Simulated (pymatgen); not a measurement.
# Two forms of NH₄F told apart by their powder lines

NH₄F is shown here in two structures: hexagonal P6₃mc with a = 4.436 Å and c = 7.158 Å, and trigonal R3c with a = 8.508 Å and c = 16.337 Å. Both are simulations from the crystal structure: Co Kα radiation (1.7903 Å), from 0° to 40°, kinematic theory, B factors of 0.4 to 0.7 Å². Lines under 1 % of the strongest are left out.

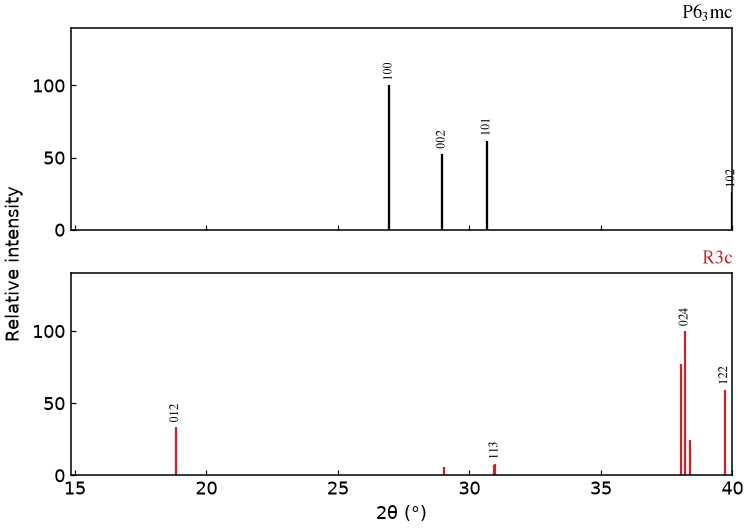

A line at 26.95° (100 %) points to P6₃mc: R3c has none within 0.6° of it. A line at 38.20° (100 %) points to R3c: P6₃mc has none within 0.6° of it. The P6₃mc form takes 10.2 Å³ an atom, the R3c form 7.1 Å³. The simulation doesn't tell which of the two is stable.

Run times and hardware (pymatgen, X-ray powder pattern, H4NF): 2 runs, 1.2 to 1.3 s each, on 1 thread of Arm Neoverse V2, shared host.
